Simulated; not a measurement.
# Magnetic orders of Li₂CoCl₄

Li₂CoCl₄, orthorhombic, space group Cmmm (No. 65), a = 7.238 Å, b = 9.831 Å and c = 3.589 Å. Several collinear patterns were run to self-consistency, and a Heisenberg model was made from the exchange couplings of one of them. Level: PBEsol+U, with U = 3.5 eV on Co d.

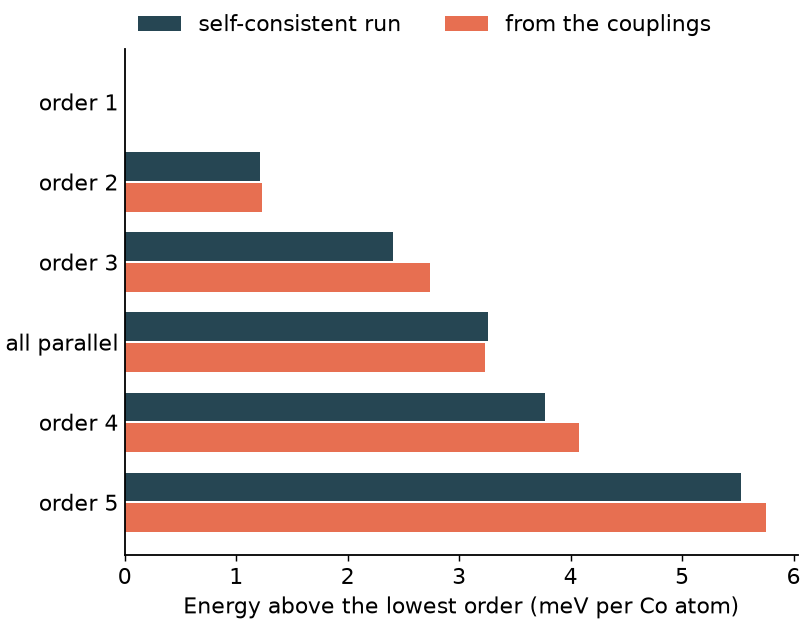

The table tells how many Co neighbours at a given distance are antiparallel, for the strongest couplings that tell these orders apart (J in meV). Turning one neighbour from parallel to antiparallel adds 2J to the energy per atom. Other couplings, not listed, change the energies by up to 0.33 meV.

| order | of 2 at 3.59 Å (J = 0.68) | of 8 at 7.08 Å (J = −0.20) | self-consistent (meV) | from couplings (meV) |
| --- | --- | --- | --- | --- |
| order 1 | 0 | 8 | 0.00 | 0.00 |
| order 2 | 0 | 4 | 1.21 | 1.23 |
| order 3 | 2 | 8 | 2.40 | 2.74 |
| all parallel | 0 | 0 | 3.26 | 3.23 |
| order 4 | 2 | 4 | 3.77 | 4.07 |
| order 5 | 2 | 0 | 5.53 | 5.75 |

Of the six collinear orders, order 1 is lowest, 1.21 meV under order 2. Order 5 costs the most, 5.53 meV. Other patterns weren't tried. The couplings were taken from small rotations of the moments in the lowest state alone, yet they place the other orders to within 0.34 meV. The measured Néel temperature is about 6.8 K (arXiv:2307.06899), though the pattern of that order isn't compared here. The cell is a computed one from the Materials Project, not a measured one.

Measured cost of the runs behind these results (PBEsol+U, spin-polarised, Li2CoCl4, cutoff 420 eV), all on 8 threads of Arm Neoverse V2, shared host:

| run | atoms | k-mesh | runs | wall time |
| --- | --- | --- | --- | --- |
| SCF | 7 | 6×6×8 | 1 | 75 s |
| SCF | 14 | 5×5×10 | 2 | 27 to 32 s each |
| SCF | 14 | 6×6×4 | 1 | 20 s |
| SCF | 14 | 6×3×8 | 1 | 17 s |
| SCF | 14 | 3×6×8 | 1 | 12 s |
| SCF, exchange couplings and bands, from a saved state | 14 | 3×6×8 | 1 | 12 min |

Each time is that of one step. Some steps read the files of earlier runs, which need not all be listed here.
